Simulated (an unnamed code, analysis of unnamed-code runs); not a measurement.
## N_C-V_Si (−1) in a 64-atom cell of SiC (F-43m)

Wanted: the geometry of N_C-V_Si at charge −1 in SiC (F-43m), and the states that it brings. We take a cell of 64 host atoms with 1 site emptied and 1 N put on a site of the host.

Method: plane-wave PAW DFT, r2SCAN; relaxation and single points of a defect supercell at fixed charge in a uniform background, in the unnamed code.

### 1. The starting structure

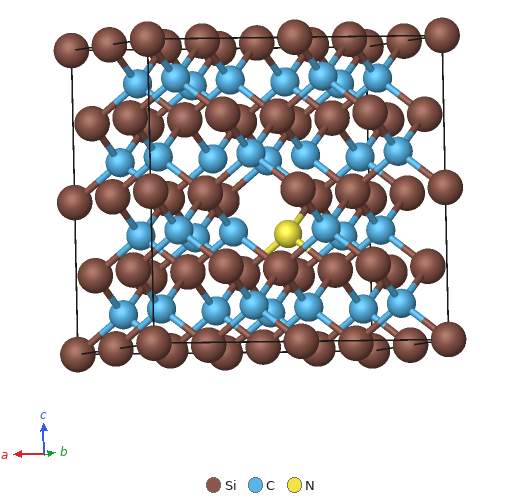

Start, viewed from a free direction; silicon brown, carbon blue, nitrogen yellow. Bonds to atoms that aren't drawn are left out. Some periodic images of atoms are drawn too.

The cell holds 63 atoms: 31 Si, 31 C and 1 N. Its edges and angles: a = 8.713 Å, b = 8.713 Å, c = 8.713 Å, α = 90.0°, β = 90.0°, γ = 90.0°. It derives from SiC (space group F-43m). Nearest the centre at fractional (0.500, 0.500, 0.500): C31 at 1.89 Å, C53 at 1.89 Å, C46 at 1.89 Å, N8 at 1.89 Å, Si59 at 3.08 Å, Si50 at 3.08 Å, Si28 at 3.08 Å, Si57 at 3.08 Å. The cell carries charge −1.

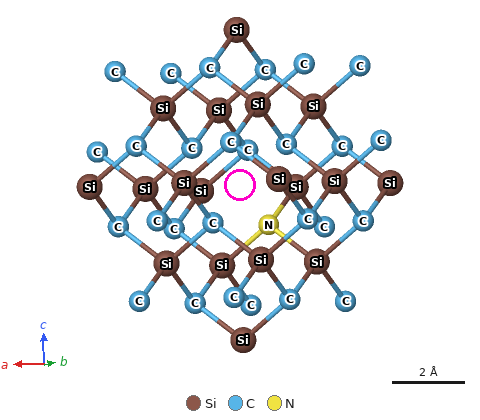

The atoms within 5 Å of the centre. A ring marks the centre wherever it is empty.

The host's dielectric constants go in as inputs: 7.01 for the electrons alone, 10.34 with the ions, computed on the host (DFPT, PBEsol, on the LDA cell), and a cell off the functional's own equilibrium shifts the ionic part.

The cell's shortest repeat is 8.7 Å.

The run is spin-polarised, with the moment locked to 2 μB.

### 2. Geometry, r2SCAN

Random displacements of about 0.05 Å break the site symmetry at the start, so that the relaxation can reach a distorted minimum if there is one. Forces are taken at the zone centre alone. The cell holds 1 electron more than the neutral one, with a uniform background that keeps it neutral on the whole. The moment is locked at 2 μB to get this spin state; other moments, where tried, are runs of their own.

qm1_M2.relax_smeared/input.yaml

```yaml
crystal:
  lattice:
    - [8.71312299, 0.0, 0.0]
    - [0.0, 0.0, -8.71312299]
    - [0.0, 8.71312299, 0.0]
  atoms:
    - { symbol: Si, position: [0.0, 0.0, 0.0] }
    - { symbol: Si, position: [0.0, 0.25, 0.25] }
    - { symbol: Si, position: [0.25, 0.0, 0.25] }
    - { symbol: Si, position: [0.25, 0.25, 0.0] }
    - { symbol: C, position: [0.125, 0.125, 0.375] }
    - { symbol: C, position: [0.125, 0.375, 0.125] }
    - { symbol: C, position: [0.375, 0.125, 0.125] }
    - { symbol: "N", position: [0.375, 0.375, 0.375] }
    - { symbol: Si, position: [0.0, 0.0, 0.5] }
    - { symbol: Si, position: [0.0, 0.25, 0.75] }
    - { symbol: Si, position: [0.25, 0.0, 0.75] }
    - { symbol: Si, position: [0.25, 0.25, 0.5] }
    - { symbol: C, position: [0.125, 0.125, 0.875] }
    - { symbol: C, position: [0.125, 0.375, 0.625] }
    - { symbol: C, position: [0.375, 0.125, 0.625] }
    - { symbol: C, position: [0.375, 0.375, 0.875] }
    - { symbol: Si, position: [0.0, 0.5, 0.0] }
    - { symbol: Si, position: [0.0, 0.75, 0.25] }
    - { symbol: Si, position: [0.25, 0.5, 0.25] }
    - { symbol: Si, position: [0.25, 0.75, 0.0] }
    - { symbol: C, position: [0.125, 0.625, 0.375] }
    - { symbol: C, position: [0.125, 0.875, 0.125] }
    - { symbol: C, position: [0.375, 0.625, 0.125] }
    - { symbol: C, position: [0.375, 0.875, 0.375] }
    - { symbol: Si, position: [0.0, 0.5, 0.5] }
    - { symbol: Si, position: [0.0, 0.75, 0.75] }
    - { symbol: Si, position: [0.25, 0.5, 0.75] }
    - { symbol: Si, position: [0.25, 0.75, 0.5] }
    - { symbol: C, position: [0.125, 0.625, 0.875] }
    - { symbol: C, position: [0.125, 0.875, 0.625] }
    - { symbol: C, position: [0.375, 0.625, 0.625] }
    - { symbol: C, position: [0.375, 0.875, 0.875] }
    - { symbol: Si, position: [0.5, 0.0, 0.0] }
    - { symbol: Si, position: [0.5, 0.25, 0.25] }
    - { symbol: Si, position: [0.75, 0.0, 0.25] }
    - { symbol: Si, position: [0.75, 0.25, 0.0] }
    - { symbol: C, position: [0.625, 0.125, 0.375] }
    - { symbol: C, position: [0.625, 0.375, 0.125] }
    - { symbol: C, position: [0.875, 0.125, 0.125] }
    - { symbol: C, position: [0.875, 0.375, 0.375] }
    - { symbol: Si, position: [0.5, 0.0, 0.5] }
    - { symbol: Si, position: [0.5, 0.25, 0.75] }
    - { symbol: Si, position: [0.75, 0.0, 0.75] }
    - { symbol: Si, position: [0.75, 0.25, 0.5] }
    - { symbol: C, position: [0.625, 0.125, 0.875] }
    - { symbol: C, position: [0.625, 0.375, 0.625] }
    - { symbol: C, position: [0.875, 0.125, 0.625] }
    - { symbol: C, position: [0.875, 0.375, 0.875] }
    - { symbol: Si, position: [0.5, 0.5, 0.0] }
    - { symbol: Si, position: [0.5, 0.75, 0.25] }
    - { symbol: Si, position: [0.75, 0.5, 0.25] }
    - { symbol: Si, position: [0.75, 0.75, 0.0] }
    - { symbol: C, position: [0.625, 0.625, 0.375] }
    - { symbol: C, position: [0.625, 0.875, 0.125] }
    - { symbol: C, position: [0.875, 0.625, 0.125] }
    - { symbol: C, position: [0.875, 0.875, 0.375] }
    - { symbol: Si, position: [0.5, 0.75, 0.75] }
    - { symbol: Si, position: [0.75, 0.5, 0.75] }
    - { symbol: Si, position: [0.75, 0.75, 0.5] }
    - { symbol: C, position: [0.625, 0.625, 0.875] }
    - { symbol: C, position: [0.625, 0.875, 0.625] }
    - { symbol: C, position: [0.875, 0.625, 0.625] }
    - { symbol: C, position: [0.875, 0.875, 0.875] }
  host:
    repeats: [2, 2, 2]
    atoms:
      - { symbol: Si, position: [0.0, 0.0, 0.0] }
      - { symbol: Si, position: [0.0, 0.5, 0.5] }
      # ... 6 more atoms of the perfect host
total_charge: -1
basis:
  ecutwfc: 500
  xc_grid: 2
hamiltonian:
  xc: r2scan
kpoints:
  mp_grid: { grid: [1, 1, 1] }
magnetization:
  spin_polarized: true
  initial_magnetization: 2
  spin_locking: { lock_magnetization: hard }
scf:
  occupations: { method: fermi_dirac, width: 0.01 }
  max_iter: 60
output:
  forces: true
  charged_corrections:
    epsilon: 7.01
    static_epsilon: 10.34
    defect_position: [0.5, 0.5, 0.5]
relax:
  f_tol: 0.01
  max_steps: 80
  random_displacement: { amplitude: 0.05, seed: 9486 }
checkpoint:
  write: "../qm1_M2.relax_smeared.run"
  compress: false
  write_wavefunctions: true
  write_every: 100000
```

Run with:

```sh
dft run input.yaml --threads 4 --pin off --max-ram 8478MiB --backend cpu --events-out ev --progress --plain --runs-dir out
```

Numbers of over 12 decimals in the logs are rounded to 6 here.

The log of the run:

```text
[... repeated set-up lines and file paths are left out, and long positions are rounded to six places ...]
Warning: This run holds its total moment fixed (magnetization.spin_locking.lock_magnetization: hard) and mixes its density by anderson or broyden (scf.mixing.algorithm, typed or taken by auto). [...]
Engine: dft, aarch64-unknown-linux-gnu
Pseudopotentials: kind: paw
Pseudopotential: Si, paw, valence charge 4, recommended cutoff 500 eV (meta_gga), Si.paw
Pseudopotential: C, paw, valence charge 4, recommended cutoff 500 eV (meta_gga), C.paw
Pseudopotential: N, paw, valence charge 5, recommended cutoff 500 eV (meta_gga), N.paw
Functional definition: r2SCAN
  parameter k0 = 0.174
  parameter k1 = 0.065
  parameter a1 = 4.9479
  exchange = r2scan_x(k0 = k0, k1 = k1, a1 = a1)
  correlation = r2scan_c
Crystal: 63 atoms, lattice volume = 661.487 Å³
Basis set: ecut = 500 eV, 16831 PW (Γ), exchange–correlation on 128×128×128 points (8 copies of the dense FFT grid, shifted against one another)
Bands: 191, of which v1, the nominal top of the filled ones, is band 127 counted from 1 (126 counted from 0)
Symmetry: 1 space group operations
k-points: 1
Non-local potential: Si, projectors of the file, l = 0: 2, l = 1: 2, l = 2: 2
Non-local potential: C, projectors of the file, l = 0: 2, l = 1: 2, l = 2: 1
Non-local potential: N, projectors of the file, l = 0: 2, l = 1: 2, l = 2: 1
PAW form: soft (Blöchl's): semilocal exchange-correlation on the pseudo side does not see the compensation charge
PAW frozen core: Si, regenerated for the run's functional (the file was generated under x = pbe(κ = 0.804, μ = 0.219515), c = pbe(β = 0.066725))
PAW frozen core: C, regenerated for the run's functional (the file was generated under x = pbe(κ = 0.804, μ = 0.219515), c = pbe(β = 0.066725))
PAW frozen core: N, regenerated for the run's functional (the file was generated under x = pbe(κ = 0.804, μ = 0.219515), c = pbe(β = 0.066725))
PAW one-centre angular grid: Si, 302 points (default); XC on 160 Gauss nodes
PAW one-centre angular grid: C, 302 points (default); XC on 239 of its mesh's 2573 points in the sphere
PAW one-centre angular grid: N, 302 points (default); XC on 160 Gauss nodes
Initial density: superposition of atomic densities (chi_scale 0.1, normalization cell, long waves kept (reshape's long-wave potential 0.29 eV rms))
Starting moments: Σ|m| = 2 μB on 63 of 63 sites
Initial wavefunctions: pseudopotential atomic-orbital guess
Functional: x = r2scan, c = r2scan; τ floored in thin density (d = 2e-4 eV/Å³)
SCF iter   1: F=—  HF=-28037.349585 eV  |F-HF|=—  |Δ(HF+E_count)|=         —  Δρ=7.45e-2 (↑7.30e-2 ↓7.45e-2)  dr2=1.84e2  dr2_τ=4.77e0  dr2_m=6.16e-1  M=2.000 μB ∫|m|=2.020 μB  β_m=1.20  ethr=3.10e-3  ⟨swp⟩=6.0  Hψ=1752  notcnv=0  defer=62
preconditioner: auto → Resta (q_TF=auto, 2.326 Å⁻¹)  ε∞=3.9  [insulator: Δε(μ)=0.179 eV  Ē_g=13.480 eV  σ=0.010 eV  W_gap=1.00  n_scr=146 (ndim 8)  ℏωp=23.0 eV  f_vac=0.000  D(μ)=0.03/eV (n_scr^D=0)  ε∞_Penn≈3.9]
spin=Collinear: Resta preconditioning applied to the charge; magnetization (m = ρ↑ − ρ↓) channel mixes plain (no charge-response kernel on spin).
SCF iter   2: F=—  HF=-28004.808003 eV  |F-HF|=—  |Δ(HF+E_count)|=    3.25e1  Δρ=4.35e-2 (↑4.27e-2 ↓4.35e-2)  dr2=5.77e1  dr2_τ=4.74e-1  dr2_m=3.30e-1  M=2.000 μB ∫|m|=2.303 μB  β_m=1.20  ethr=3.10e-3  ⟨swp⟩=3.5  Hψ=719  notcnv=0  defer=115  κ⁻¹=1.0e0(r=1)
SCF iter   3: F=—  HF=-27994.615606 eV  |F-HF|=—  |Δ(HF+E_count)|=    1.02e1  Δρ=1.92e-2 (↑1.92e-2 ↓1.89e-2)  dr2=8.04e0  dr2_τ=7.96e-2  dr2_m=1.17e-1  M=2.000 μB ∫|m|=2.529 μB  β_m=1.20  ethr=3.10e-3  ⟨swp⟩=3.5  Hψ=630  notcnv=0  defer=115  κ⁻¹=1.5e-1(r=2)
SCF iter   4: F=—  HF=-27995.062937 eV  |F-HF|=—  |Δ(HF+E_count)|=   4.47e-1  Δρ=1.12e-2 (↑1.12e-2 ↓1.11e-2)  dr2=1.94e0  dr2_τ=1.20e-2  dr2_m=7.64e-3  M=2.000 μB ∫|m|=2.430 μB  β_m=1.20  ethr=3.10e-3  ⟨swp⟩=2.5  Hψ=567  notcnv=0  defer=115  κ⁻¹=1.0e-2(r=3)
SCF iter   5: F=—  HF=-27995.333080 eV  |F-HF|=—  |Δ(HF+E_count)|=   2.70e-1  Δρ=5.74e-3 (↑5.62e-3 ↓5.74e-3)  dr2=5.02e-1  dr2_τ=3.90e-3  dr2_m=3.54e-3  M=2.000 μB ∫|m|=2.360 μB  β_m=1.20  ethr=7.63e-4  ⟨swp⟩=2.0  Hψ=462  notcnv=0  defer=115  κ⁻¹=3.5e-3(r=4)
SCF iter   6: F=—  HF=-27995.429531 eV  |F-HF|=—  |Δ(HF+E_count)|=   9.65e-2  Δρ=1.57e-3 (↑1.29e-3 ↓1.57e-3)  dr2=4.68e-2  dr2_τ=4.05e-4  dr2_m=2.36e-3  M=2.000 μB ∫|m|=2.341 μB  β_m=1.20  ethr=1.98e-4  ⟨swp⟩=3.0  Hψ=534  notcnv=0  defer=115  κ⁻¹=4.5e-4(r=5)
SCF iter   7: F=—  HF=-27995.436380 eV  |F-HF|=—  |Δ(HF+E_count)|=   6.85e-3  Δρ=8.15e-4 (↑6.86e-4 ↓8.15e-4)  dr2=1.62e-2  dr2_τ=1.03e-4  dr2_m=1.48e-4  M=2.000 μB ∫|m|=2.339 μB  β_m=1.20  ethr=1.84e-5  ⟨swp⟩=2.5  Hψ=494  notcnv=0  defer=115  κ⁻¹=1.2e-4(r=6)
SCF iter   8: F=—  HF=-27995.437091 eV  |F-HF|=—  |Δ(HF+E_count)|=   7.11e-4  Δρ=3.58e-4 (↑3.52e-4 ↓3.58e-4)  dr2=1.95e-3  dr2_τ=3.25e-5  dr2_m=9.01e-5  M=2.000 μB ∫|m|=2.341 μB  β_m=1.20  ethr=6.36e-6  ⟨swp⟩=3.0  Hψ=506  notcnv=0  defer=115  κ⁻¹=2.0e-5(r=7)
SCF iter   9: F=—  HF=-27995.438497 eV  |F-HF|=—  |Δ(HF+E_count)|=   1.41e-3  Δρ=2.54e-4 (↑2.46e-4 ↓2.54e-4)  dr2=9.44e-4  dr2_τ=7.59e-6  dr2_m=9.28e-6  M=2.000 μB ∫|m|=2.340 μB  β_m=1.20  ethr=7.67e-7  ⟨swp⟩=2.0  Hψ=602  notcnv=0  defer=115  κ⁻¹=2.2e-6(r=8)
SCF iter  10: F=—  HF=-27995.438743 eV  |F-HF|=—  |Δ(HF+E_count)|=   2.46e-4  Δρ=1.10e-4 (↑1.06e-4 ↓1.10e-4)  dr2=1.51e-4  dr2_τ=1.52e-6  dr2_m=5.57e-6  M=2.000 μB ∫|m|=2.340 μB  β_m=1.20  ethr=3.72e-7  ⟨swp⟩=2.5  Hψ=504  notcnv=0  defer=115  κ⁻¹=1.9e-6(r=8)
SCF iter  11: F=—  HF=-27995.438836 eV  |F-HF|=—  |Δ(HF+E_count)|=   9.33e-5  Δρ=3.94e-5 (↑3.50e-5 ↓3.94e-5)  dr2=2.43e-5  dr2_τ=3.29e-7  dr2_m=1.59e-6  M=2.000 μB ∫|m|=2.340 μB  β_m=1.20  ethr=5.93e-8  ⟨swp⟩=2.0  Hψ=521  notcnv=0  defer=115  κ⁻¹=5.0e-6(r=8)
SCF iter  12: F=—  HF=-27995.438846 eV  |F-HF|=—  |Δ(HF+E_count)|=   1.04e-5  Δρ=1.50e-5 (↑1.36e-5 ↓1.50e-5)  dr2=4.19e-6  dr2_τ=2.97e-8  dr2_m=7.10e-8  M=2.000 μB ∫|m|=2.340 μB  β_m=1.20  ethr=9.57e-9  ⟨swp⟩=2.5  Hψ=505  notcnv=0  defer=115  κ⁻¹=4.2e-6(r=8)
SCF iter  13: F=-27995.438844 eV  HF=-27995.438845 eV  |F-HF|=8.57e-7  |Δ(HF+E_count)|=   1.24e-6  Δρ=9.17e-6 (↑7.92e-6 ↓9.17e-6)  dr2=1.37e-6  dr2_τ=1.12e-8  dr2_m=3.66e-8  M=2.000 μB ∫|m|=2.339 μB  ethr=9.84e-10  ⟨swp⟩=4.0  Hψ=960  notcnv=0
SCF 1 converged in 13 iterations: F = -27995.438844 eV  dr2 = 1.37e-6
  greatest PAW one-centre occupation: 0.800 electrons in one spin orbital (limit 2), on the N atom at site 7 (counted from 0), in its partial waves of l = 0
[...]
SCF iter   4: F=—  HF=-27999.022189 eV  |F-HF|=—  |Δ(HF+E_count)|=   2.94e-5  Δρ=2.97e-5 (↑2.83e-5 ↓2.97e-5)  dr2=1.90e-5  dr2_τ=9.03e-8  dr2_m=2.89e-7  M=2.000 μB ∫|m|=2.324 μB  β_m=1.20  ethr=4.91e-8  ⟨swp⟩=2.0  Hψ=471  notcnv=0  defer=116  κ⁻¹=1.1e-2(r=3)
SCF iter   5: F=—  HF=-27999.022981 eV  |F-HF|=—  |Δ(HF+E_count)|=   7.93e-4  Δρ=1.29e-5 (↑1.21e-5 ↓1.29e-5)  dr2=2.40e-6  dr2_τ=2.90e-8  dr2_m=1.11e-7  M=2.000 μB ∫|m|=2.324 μB  β_m=1.20  ethr=7.47e-9  ⟨swp⟩=2.0  Hψ=494  notcnv=0  defer=116  κ⁻¹=4.8e-3(r=4)
SCF iter   6: F=—  HF=-27999.022983 eV  |F-HF|=—  |Δ(HF+E_count)|=   1.16e-6  Δρ=8.28e-6 (↑6.43e-6 ↓8.28e-6)  dr2=1.02e-6  dr2_τ=8.23e-9  dr2_m=3.44e-8  M=2.000 μB ∫|m|=2.324 μB  β_m=1.20  ethr=9.45e-10  ⟨swp⟩=2.0  Hψ=481  notcnv=0  defer=116  κ⁻¹=5.6e-4(r=5)
SCF iter   7: F=—  HF=-27999.022983 eV  |F-HF|=—  |Δ(HF+E_count)|=   2.67e-7  Δρ=5.07e-6 (↑5.07e-6 ↓5.02e-6)  dr2=4.79e-7  dr2_τ=2.12e-9  dr2_m=1.27e-9  M=2.000 μB ∫|m|=2.324 μB  β_m=1.20  ethr=4.01e-10  ⟨swp⟩=2.0  Hψ=499  notcnv=0  defer=116  κ⁻¹=1.5e-4(r=6)
SCF iter   8: F=—  HF=-27999.022983 eV  |F-HF|=—  |Δ(HF+E_count)|=   1.89e-7  Δρ=1.91e-6 (↑1.40e-6 ↓1.91e-6)  dr2=5.03e-8  dr2_τ=6.65e-10  dr2_m=3.39e-9  M=2.000 μB ∫|m|=2.324 μB  β_m=1.20  ethr=3.94e-11  ⟨swp⟩=2.5  Hψ=1128  notcnv=0  κ⁻¹=2.3e-5(r=7)
SCF iter   9: F=-27999.022983 eV  HF=-27999.022983 eV  |F-HF|=3.47e-9  |Δ(HF+E_count)|=   2.19e-8  Δρ=7.05e-7 (↑5.97e-7 ↓7.05e-7)  dr2=9.59e-9  dr2_τ=6.33e-11  dr2_m=2.79e-10  M=2.000 μB ∫|m|=2.324 μB  ethr=1.98e-11  ⟨swp⟩=4.0  Hψ=903  notcnv=0
SCF 6 converged in 9 iterations: F = -27999.022983 eV  dr2 = 9.59e-9
relax step   6: F+E_penalty+E_count = -27999.02298309 eV  Δ(F+E_penalty+E_count) = -3.195e-4 eV  max|allowed force component| = 8.864e-3 eV/Å  Δτ_max = 0.0085 Å  (9 SCF iters, accepted)
NSCF: frozen V_eff on 1 k-points
the band table was solved once a step of the walk had ended and its energy, with any forces and stress, was formed, with the checks that follow a solve (2078 applications of the Hamiltonian). They found nothing against the state; [...]
iter 1 solved again at ethr=3.78e-12 eV; its pass at ethr=3.10e-3 eV (dr2=9.59e-9 eV) is discarded
SCF iter   1: F=—  HF=-27999.022983 eV  |F-HF|=—  |Δ(HF+E_count)|=         —  Δρ=7.05e-7 (↑5.97e-7 ↓7.05e-7)  dr2=9.58e-9  dr2_τ=6.32e-11  dr2_m=2.79e-10  M=2.000 μB ∫|m|=2.324 μB  β_m=1.20  ethr=3.78e-12  ⟨swp⟩=1.5  Hψ=1169  notcnv=0
SCF iter   2: F=-27999.022983 eV  HF=-27999.022983 eV  |F-HF|=2.25e-9  |Δ(HF+E_count)|=   3.09e-9  Δρ=4.98e-7 (↑4.42e-7 ↓4.98e-7)  dr2=5.21e-9  dr2_τ=2.62e-11  dr2_m=3.41e-11  M=2.000 μB ∫|m|=2.324 μB  ethr=3.77e-12  ⟨swp⟩=3.0  Hψ=645  notcnv=0
SCF 7 converged in 2 iterations: F = -27999.022983 eV  dr2 = 5.21e-9
NSCF: frozen V_eff on 1 k-points
the band table was solved once a step of the walk had ended and its energy, with any forces and stress, was formed, with the checks that follow a solve (1438 applications of the Hamiltonian). They found nothing against the state; [...]
SCF converged after 2 iterations
Stability not checked: this state was not tested for a lower state beside it, because the mixer in use, unlike msr1, does not test its closes by its own steps (another_mixer; see scf.mixing.algorithm and scf.lower_state_search)
Magnetization: 2.0000 μB (128.0000 up, 126.0000 down)
Absolute magnetization: 2.3283 μB (∫|ρ↑−ρ↓|, with the PAW one-centre terms)
Spin contamination: 0.0249 ħ² per cell (⟨S²⟩ above its minimum at these occupations)
Per-site moments (μB) at R_I (Å): [(-2.433538443345059e-5, 0.776415), (-0.000375861, 0.776821), (-0.000375837, 0.776815), [... 60 left out ...]
Free energy (F): -27999.022983 eV
Harris-Foulkes:  -27999.022983 eV  (|F-HF|=2.25e-9)
Internal energy: -27999.022983 eV  (E = F + TS)
E sigma→0 (E₀):  -27999.022983 eV
Fermi energy:    10.263860 (↑ 10.212229, ↓ 10.270397) eV
--- Per-component energies (eV) ---
  E_band       = 735.832560
  E_kinetic    = 4376.356092
  E_local      = -3668.736325  (includes V_loc(G=0)·N_el)
  E_nonlocal   = 1606.683288
  E_hartree    = 1161.368391
  E_xc         = -3209.643510
  E_vxc        = -3773.178708  (∫ρ·V_xc dr)
  E_paw        = -19360.433644  (= ΣΔE_a)
  E_vpaw       = -306.271671  (= ΣTr[D̂ρ^β])
  E_aug_tail   = 0.000275  (compensation charges beyond the density's cutoff)
  E_vtau       = 178.242858  (kinetic-family band-sum trace: ∫τ·v_τ [+ j·A + Jᵃ·Aᵃ] dr)
  E_ewald      = -8901.450578
  E_core_change = -3.166973  (= ΣΔE_core)
  E_smearing   = -0.000000  (= −TS)
  E_closure    = -0.000000  (closes the sum)
  E_deformation_potential = -17.690928  (in the stress; not in F)
  Σ components = -27999.022983   (vs F -27999.022983, Δ=0.00e0)
--- Forces (eV/Å), atoms counted from 1 ---
  atom   1  Si     0.00022906     0.00039995    -0.00038733
  atom   2  Si     0.00052550     0.00023494     0.00005009
  [... 5 atoms left out ...]
  atom   8  N      0.00045984     0.00123816    -0.00127657
  [... 3 atoms left out ...]
  atom  12  Si    -0.00016324    -0.00217385     0.00082226
  [... 6 atoms left out ...]
  atom  19  Si    -0.00106550    -0.00066269     0.00124164
  [... 7 atoms left out ...]
  atom  27  Si    -0.00646397     0.00479110     0.00837137
  atom  28  Si    -0.00818076    -0.00837558    -0.00495814
  [... 2 atoms left out ...]
  atom  31  C     -0.00399103     0.00270237    -0.00295632
  [... 12 atoms left out ...]
  atom  44  Si     0.00548612    -0.00791405     0.00706112
  [... 1 atom left out ...]
  atom  46  C      0.00382518     0.00247401     0.00344878
  [... 3 atoms left out ...]
  atom  50  Si    -0.00758181    -0.00640254    -0.00420132
  [... 2 atoms left out ...]
  atom  53  C      0.00382095    -0.00371285    -0.00217858
  [... 10 atoms left out ...]
  max |Σ_I F_I| component: 6.29e-3 eV/Å
--- Charged-cell corrections in eV (Makov–Payne, q = -1.000 e, ε = 10.340) ---
  F (periodic)     = -27999.022983  (uncorrected; the corrections below are reported, never added to it)
  E_corr1          = +0.226742  (monopole, q²α_M/2εL)
  F Makov-Payne    = -27998.796241  (F + E_corr1; no measured alignment; for a localised charge, not one spread in a band: unchecked)
  no potential alignment in this run, which stands beside a crystal: run the host's input off dft write-host-input, and read the two finished runs by dft place-levels (neither reads a slab, a wire or a sheet, whose cell leaves a vacuum)
--- Band table (eV) ---
  k-point 0 ↑: bands = ["-7.7467", "-6.8397", "-5.5236", "-5.5235", [... 183 left out ...] "18.5355", "18.6047", "18.6048", "18.6123"]
  k-point 0 ↓: bands = ["-7.7393", "-6.8102", "-5.5073", "-5.5072", [... 183 left out ...] "18.5570", "18.6298", "18.6472", "18.6473"]
--- Relaxed structure (6 steps of the walk, 5 accepted, 0 SCFs on fresh bases) ---
  F+E_penalty+E_count = -27999.02298309 eV   max|allowed force component| = 8.864e-3 eV/Å
  atoms:
    - { symbol: Si, position: [0.000141, -5.026828624651453e-5, -0.000300] }
    - { symbol: Si, position: [-0.000139, 0.249816, 0.249563] }
    [... 5 atoms left out ...]
    - { symbol: N, position: [0.357674, 0.357475, 0.357221] }
    [... 3 atoms left out ...]
    - { symbol: Si, position: [0.251747, 0.251559, 0.494420] }
    [... 6 atoms left out ...]
    - { symbol: Si, position: [0.251750, 0.494669, 0.251302] }
    [... 7 atoms left out ...]
    - { symbol: Si, position: [0.252862, 0.500114, 0.747926] }
    - { symbol: Si, position: [0.252874, 0.748178, 0.499859] }
    [... 2 atoms left out ...]
    - { symbol: C, position: [0.365151, 0.637144, 0.636892] }
    [... 12 atoms left out ...]
    - { symbol: Si, position: [0.748368, 0.252677, 0.499855] }
    [... 1 atom left out ...]
    - { symbol: C, position: [0.637344, 0.364955, 0.636902] }
    [... 3 atoms left out ...]
    - { symbol: Si, position: [0.500295, 0.748192, 0.252413] }
    [... 2 atoms left out ...]
    - { symbol: C, position: [0.637354, 0.637172, 0.364686] }
    [... 10 atoms left out ...]
```

It took 1.7 min on 4 threads of Arm Neoverse V1, shared host; peak memory 1.4 GiB; 6.7 min of CPU time.

[end of part 1 of 3]

[Logs are printed without paths, hosts, clocks, repeated set-up lines and the standing remarks that a program may print on its own settings, such as how far it seeks lower states.]

[Hosts, paths, dates, database ids (printed as entryN), source tags and the programs' standing remarks are cut or masked in the printed files.]

[A defect's name tells the site on which it was built; relaxed atoms can leave that site.]

[For some hosts the program warned that the k-mesh of the response run may be too coarse for force constants and the static dielectric constant; such warnings are not shown here.]
